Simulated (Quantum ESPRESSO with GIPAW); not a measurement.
# Calculated ¹⁹F NMR of LiF

Griceite (LiF) in the cubic space group Fm3̄m. Shieldings were computed by the GIPAW method with PBE in Quantum ESPRESSO, with the atoms as given. Shifts (zero: CFCl₃) follow from the shieldings by a line fitted to 6 measured values of other solids, which scatter about it by 6.7 ppm. The spectrum is drawn from the tensors for spinning at 50 kHz in 11.7 T, with lines 2.0 ppm wide; couplings between nuclei are left out.

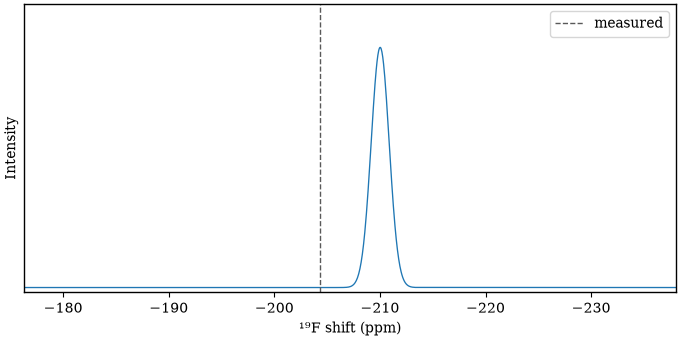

All F atoms are equivalent, each with six Li at 2.01 Å.

Measured shift (dashed): −204.3 ppm, in “NMR parameters in alkali, alkaline earth and rare earth fluorides from first principle calculations” (2011, arXiv:1105.1645). The calculation misses it by 5.7 ppm.

Measured cost of this study's runs, whether or not they are used above (PBE, LiF, 2 atoms, k-mesh 7×7×7, cutoff 55 Ry), all on 2 MPI ranks of Arm Neoverse V2, shared host:

| program | run | wall time |
| --- | --- | --- |
| Quantum ESPRESSO's pw.x | SCF | 2.2 s |
| Quantum ESPRESSO's gipaw.x | NMR shieldings | 14 s |

Each time is that of one step. Some steps read the files of earlier runs, which need not all be listed here.

[This study's Quantum ESPRESSO runs used a patched development version (8.0dev).]
